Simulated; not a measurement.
# V_N in AlN (F-43m), charge +3, part 2 of 2

How does the lattice of AlN (F-43m) respond to V_N at charge +3, and which states lie at the filling edge? The model is a cell of 54 host atoms with 1 N taken out.

Plane-wave PAW DFT, r2SCAN; relaxation and single points of a defect supercell at fixed charge in a uniform background.

So far: The structure; Relaxation, r2SCAN.

### Step 2. Relaxation, r2SCAN (continued)

Level of this step: plane-wave PAW DFT, r2SCAN; relaxation of all atoms of a defect supercell at fixed charge in a uniform background; PAW set soft_1.

Step by step:

| step | energy less that of the first step (eV) | largest force component (eV/Å) |
| --- | --- | --- |
| 1 | 0.0000 | 1.4866 |
| 2 | -1.3249 | 1.3491 |
| 3 | -3.0530 | 1.2460 |
| 4 | -3.4110 | 0.6716 |
| 5 | -3.5752 | 0.2692 |
| 6 | -3.6000 | 0.0584 |
| 7 | -3.6006 | 0.0170 |

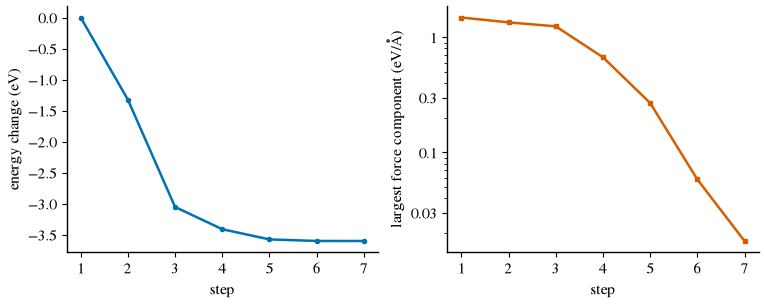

Energy and largest force along the relaxation.

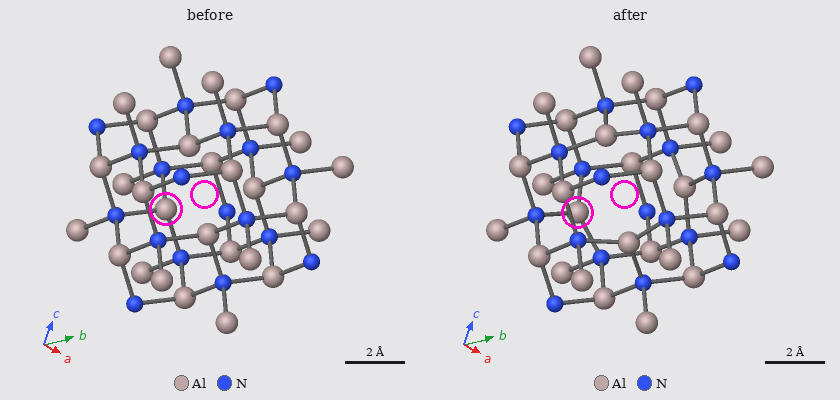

Before and after: the atoms that start within 5 Å of the centre. Al27, which moves most, is ringed if it is among them. A ring with no atom in it marks the empty centre.

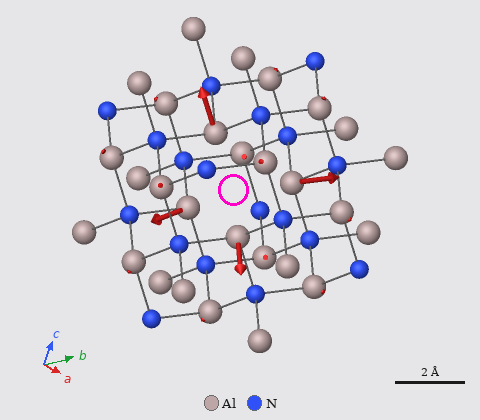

Displacements in the relaxation from the typed sites near the centre, exaggerated, the mean shift taken out; the longest in the cell stands for 0.41 Å. A ring marks the centre wherever it is empty.

The atoms that moved most (Å, from the sites as typed, ahead of the random displacement, the mean shift of all atoms taken out):

| atom | dx | dy | dz | length |
| --- | --- | --- | --- | --- |
| Al27 | -0.237 | -0.237 | -0.236 | 0.410 |
| Al32 | 0.232 | -0.236 | 0.232 | 0.404 |
| Al28 | 0.232 | 0.232 | -0.236 | 0.404 |
| Al44 | -0.236 | 0.232 | 0.232 | 0.404 |
| Al42 | -0.030 | 0.003 | -0.004 | 0.031 |
| Al30 | 0.003 | -0.030 | -0.004 | 0.031 |
| Al15 | -0.004 | -0.030 | 0.003 | 0.030 |
| Al23 | 0.003 | -0.004 | -0.030 | 0.030 |

The largest force component ends at 0.0170 eV/Å, within the tolerance of 0.02 eV/Å. The energy fell by 3.60 eV, counted from the randomly displaced start.

Neighbours of the ideal centre at the end:

| atom | distance (Å) |
| --- | --- |
| Al44 | 2.321 |
| Al32 | 2.324 |
| Al28 | 2.324 |
| Al27 | 2.335 |
| N45 | 3.133 |
| N29 | 3.134 |
| N43 | 3.134 |
| N33 | 3.134 |
| N39 | 3.134 |
| N22 | 3.134 |
| N26 | 3.135 |
| N31 | 3.135 |
| N24 | 3.136 |
| N10 | 3.136 |
| N16 | 3.138 |
| N12 | 3.138 |

### Step 3. Single point

Defect states can disperse in a cell of this size, so the energy is taken again at a 2×2×2 shifted mesh, on the relaxed structure. This run also reports how far each state near the gap is spread.

The sampling is now a 2×2×2 shifted mesh.

qp3.point/input.yaml reads:

```yaml
crystal:
  checkpoint: "../qp3.relax.run"
  host: checkpoint
total_charge: 3
basis:
  ecutwfc: 500
  xc_grid: 2
hamiltonian:
  xc: r2scan
  pseudopotentials: { kind: paw, paw: { folder: soft_1 } }
kpoints:
  mp_grid: { grid: [2, 2, 2], shift: [0.5, 0.5, 0.5] }
scf:
  occupations: { method: fermi_dirac, width: 0.01 }
  max_iter: 80
output:
  forces: true
  eigenvalues: true
  charged_corrections:
    epsilon: 4.64
    static_epsilon: 8.51
    defect_position: [0.416667, 0.416667, 0.416667]
  eigenstates: { localisation: true }
  populations: true
checkpoint:
  read: "../qp3.relax.run"
  write: "../qp3.point.run"
  compress: false
  write_wavefunctions: false
  write_every: 100000
```

Started as:

```bash
> dft run input.yaml --threads 4 --pin off --max-ram 7536MiB --backend cpu --events-out ev --progress --plain --runs-dir out
```

Numbers of over 12 decimals in the logs are rounded to 6 here.

Output:

```text
[...]
crystal.checkpoint: the structure is that of <dir>, a `relax` run, at its step 7: its result, under r2scan at a charge of 3 e; 53 atoms read, 0 with a starting moment; crystal.structure_sha256 for this input is
[...]
Crystal: 53 atoms, lattice volume = 588.824 Å³
Basis set: ecut = 500 eV, 15065 PW (Γ), exchange–correlation on 144×144×144 points (8 copies of the dense FFT grid, shifted against one another)
Bands: 157, of which v1, the nominal top of the filled ones, is band 104 counted from 1 (103 counted from 0)
Symmetry: 1 space group operations
[...]
k-points: 4 of 8 (time reversal used)
[...]
SCF iter   7: F=-24700.711014 eV  HF=-24700.711014 eV  |F-HF|=1.02e-8  |Δ(HF+E_count)|=   6.19e-8  Δρ=2.00e-6  dr2=2.62e-8  dr2_τ=2.25e-9  ethr=4.81e-11  ⟨swp⟩=13.8  Hψ=3642  notcnv=0
SCF 1 converged in 7 iterations: F = -24700.711014 eV  dr2 = 2.62e-8
[...]
SCF converged after 7 iterations
Free energy (F): -24700.711014 eV
[...]
Internal energy: -24700.711014 eV  (E = F + TS)
E sigma→0 (E₀):  -24700.711014 eV
Fermi energy:    7.066866 eV
[...]
--- Forces (eV/Å), atoms counted from 1 ---
  atom   1  Al     0.02711406     0.02590565     0.02292009
  atom   2  N     -0.03642805    -0.03790029    -0.03850719
  [... 19 atoms left out ...]
  atom  22  N     -0.05297326     0.05191611    -0.04745000
  [... 4 atoms left out ...]
  atom  27  Al     0.03884163     0.04214252     0.03480974
  atom  28  Al     0.02722294     0.03211013     0.08054314
  atom  29  N     -0.05157264    -0.05473322    -0.02837301
  [... 2 atoms left out ...]
  atom  32  Al     0.03234006     0.08227337     0.02953306
  atom  33  N     -0.05565895    -0.02741841    -0.05183558
  [... 5 atoms left out ...]
  atom  39  N     -0.01952110    -0.03470814    -0.06729525
  [... 3 atoms left out ...]
  atom  43  N     -0.02163910    -0.06315380    -0.03062803
  atom  44  Al     0.07949277     0.03099220     0.02997855
  atom  45  N     -0.02410875    -0.05844276    -0.05740825
  [... 8 atoms left out ...]
  max |Σ_I F_I| component: 8.34e-3 eV/Å
--- Charged-cell corrections in eV (Makov–Payne, q = +3.000 e, ε = 4.640 of the electrons, 8.510 with the ions) ---
[...]
E_corr1          = +4.812354  (monopole, q²α_M/2εL)
  F Makov-Payne    = n/a  (the rows are of the electrons' constant alone; dft place-levels tells what screens the charge)
[...]
--- Band table (eV) ---
[...]
[... further k-points left out ...]
--- Löwdin populations: 53 sites ---
  site symbol       q [e]
     0     Al      1.8728
     1      N      5.9902
  [... 19 atoms left out ...]
    21      N      5.9972
  [... 4 atoms left out ...]
    26     Al      1.8384
    27     Al      1.8383
    28      N      5.9966
  [... 2 atoms left out ...]
    31     Al      1.8383
    32      N      5.9966
  [... 5 atoms left out ...]
    38      N      5.9976
  [... 3 atoms left out ...]
    42      N      5.9975
    43     Al      1.8383
    44      N      5.9966
  [... 8 atoms left out ...]
  spilling = 0.007790 (of n_electrons = 208.000000)
```

Run time: 44 s. Hardware: 4 threads of Arm Neoverse V1, shared host; peak memory 2.5 GiB; 2.8 min of CPU time.

The column dr2 measures how far the density is from self-consistency, as an energy; F and HF (Harris–Foulkes) agree once it is small.

Under r2SCAN at a 2×2×2 shifted mesh the largest force component on this structure is 0.08 eV/Å.

States next to the filling edge at the first k-point, on the run's own zero (eigenstates.tsv). The participation number counts the atoms that a state is spread over, of 53; bands count from 0.

| spin | band | energy (eV) | occupation | participation | largest share on | share |
| --- | --- | --- | --- | --- | --- | --- |
| both | 98 | 5.773 | 2.00 | 24.6 | N37 | 0.09 |
| both | 99 | 5.773 | 2.00 | 24.7 | N14 | 0.10 |
| both | 100 | 5.865 | 2.00 | 22.7 | N4 | 0.09 |
| both | 101 | 5.865 | 2.00 | 22.7 | N8 | 0.08 |
| both | 102 | 6.121 | 2.00 | 20.9 | N51 | 0.09 |
| both | 103 | 6.121 | 2.00 | 20.9 | N47 | 0.08 |
| both | 104 | 8.006 | 0.00 | 10.5 | Al28 | 0.15 |
| both | 105 | 10.556 | 0.00 | 36.8 | Al27 | 0.06 |
| both | 106 | 10.921 | 0.00 | 32.4 | Al28 | 0.08 |
| both | 107 | 10.921 | 0.00 | 32.4 | Al44 | 0.08 |
| both | 108 | 11.029 | 0.00 | 25.6 | Al27 | 0.13 |

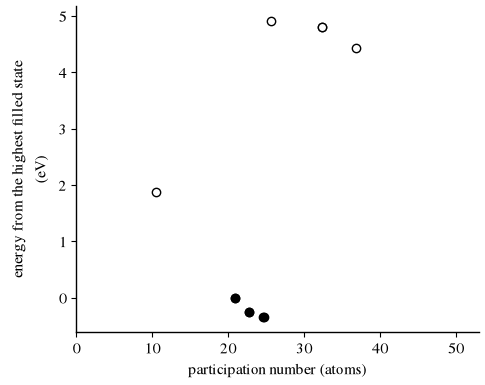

States next to the filling edge at the first k-point: energy against spread. Filled marks are occupied, open marks empty.

Under r2SCAN at the first k-point of a 2×2×2 shifted mesh, the highest filled state is spread over 21 of 53 atoms, and the lowest empty one, 1.88 eV above it, is spread over 11 of 53 atoms.

Valence electrons by atom (Löwdin), nearest atoms first, with the excess over far atoms of the same element, which can also hold differences between inequivalent host sites (the log counts sites from 0):

| atom | distance from the centre (Å) | electrons | excess |
| --- | --- | --- | --- |
| Al44 | 2.32 | 1.838 | -0.041 |
| Al32 | 2.32 | 1.838 | -0.041 |
| Al28 | 2.32 | 1.838 | -0.041 |
| Al27 | 2.33 | 1.838 | -0.041 |
| N45 | 3.13 | 5.997 | -0.008 |
| N29 | 3.13 | 5.997 | -0.008 |
| N43 | 3.13 | 5.998 | -0.007 |
| N33 | 3.13 | 5.997 | -0.008 |

From the caveats of place-levels on the r2SCAN run of this state at a 2×2×2 shifted mesh, each cut to its opening words:

- charge +3: it parts from the run that its charge is read beside by 3 carriers, of which the mean alone is read, by its potential at epsilon 4.64, taken for that of held [...]
- charge +3: its alignment with the host at atomic sites is doubtful: the mean over the far sites moves by -0.3850 eV from their farther parts to their nearer, more than [...]
- charge +3: its displacements don't fall off away from the defect: farther atoms stand 0.012 Å off the host's places

### Step 4. What came out

```
charge                                                                 : +3
total moment                                                           : none, the run has no spin polarisation
energy gained in the first finished relaxation of this state as set up : 3.60 eV, from the randomly displaced start
largest displacement from the ideal sites                              : 0.41 Å
atoms nearest to the centre                                            : Al 2.32, Al 2.32, Al 2.32, Al 2.33, N 3.13, N 3.13, N 3.13, N 3.13, N 3.13, N 3.13, N 3.14, N 3.14, N 3.14, N 3.14 Å
highest filled state at the first k-point                              : spread over 21 of 53 atoms
lowest empty state at the first k-point                                : 1.88 eV above it, spread over 11 of 53 atoms
```

At charge +3 the cell relaxes by 3.60 eV from its start (a figure that depends in part on that start) in its first finished relaxation; after the last one (r2SCAN) atoms stand up to 0.41 Å from the ideal sites; at the first k-point the highest filled state is spread over 21 of 53 atoms and the lowest empty one lies 1.88 eV above it. place-levels (r2SCAN) holds charge +3 at 0 μB, and puts (+3/+2) at -0.01 eV above the valence top, with a gap of 3.88 eV. The energy fell by 3.601 eV from the randomly displaced start; against the sites as typed, Al27 ends farthest off, by 0.41 Å, once the mean shift is taken out. Against a neutral run at the same places, place-levels reads the difference in charge as narrow (1.21 Å where it is widest against the cell, wide from 1.33 Å); the carrier so read can be that of either run. What this leaves open: r2SCAN makes the gap too small and tends to spread out bound carriers.

[Logs are printed without paths, hosts, clocks, repeated set-up lines and the standing remarks that a program may print on its own settings, such as how far it seeks lower states.]

[Hosts, paths, dates, database ids (printed as entryN), source tags and the programs' standing remarks are cut or masked in the printed files.]

[A defect's name tells the site on which it was built; relaxed atoms can leave that site.]

[For some hosts the program warned that the k-mesh of the response run may be too coarse for force constants and the static dielectric constant; such warnings are not shown here.]
